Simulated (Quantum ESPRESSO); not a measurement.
# Infrared and Raman lines of AlAs

AlAs (space group F4̄3m, No. 216), with a = 5.624 Å. The modes were computed with LDA in Quantum ESPRESSO (a plane-wave cutoff of 1088 eV and 12 × 12 × 12 k-points), at the computed lattice constants. Each line is drawn with a width of 12 cm⁻¹, chosen for the plot; the lines are those of transverse modes, and the longitudinal ones of polar modes lie higher.

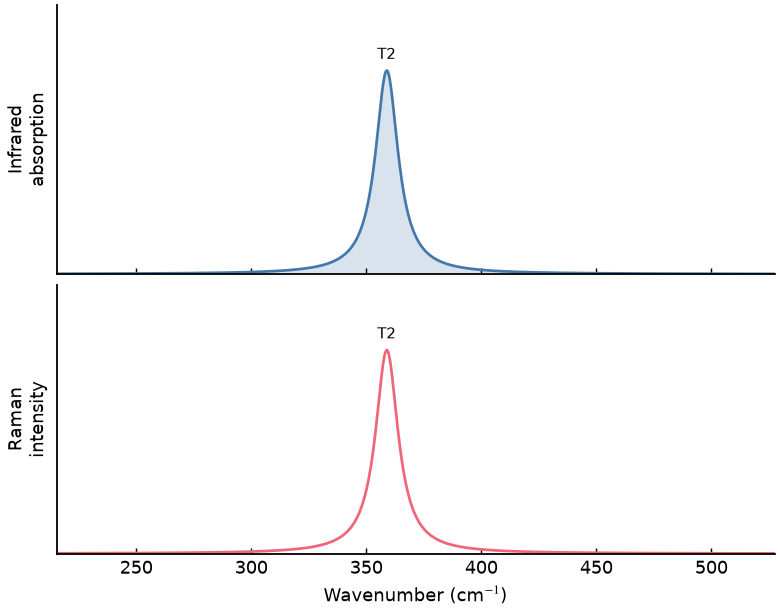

With two atoms in the primitive cell there are 3 optical modes. The two transverse ones lie at 358.9 cm⁻¹; the longitudinal one is lifted by its electric field. The crystal lacks a centre of inversion, which lets a mode appear in both spectra: 359 cm⁻¹.

Wall times in the study that this comes from, which may hold more runs than are used here (LDA, AlAs, 2 atoms, k-mesh 12×12×12, cutoff 80 Ry), on shared hosts:

| program | run | hardware | wall time |
| --- | --- | --- | --- |
| Quantum ESPRESSO's pw.x | SCF | 4 MPI ranks of Arm Neoverse N1 | 33 s |
| Quantum ESPRESSO's ph.x | phonons by linear response | 4 MPI ranks of Arm Neoverse N1 | 38 min |
| Quantum ESPRESSO's dynmat.x | zone-centre modes, IR and Raman | 1 thread of Arm Neoverse N1 | 0.49 s |

Each time is that of one step. Some steps read the files of earlier runs, which need not all be listed here.

[This study's Quantum ESPRESSO runs used a patched development version (8.0dev).]
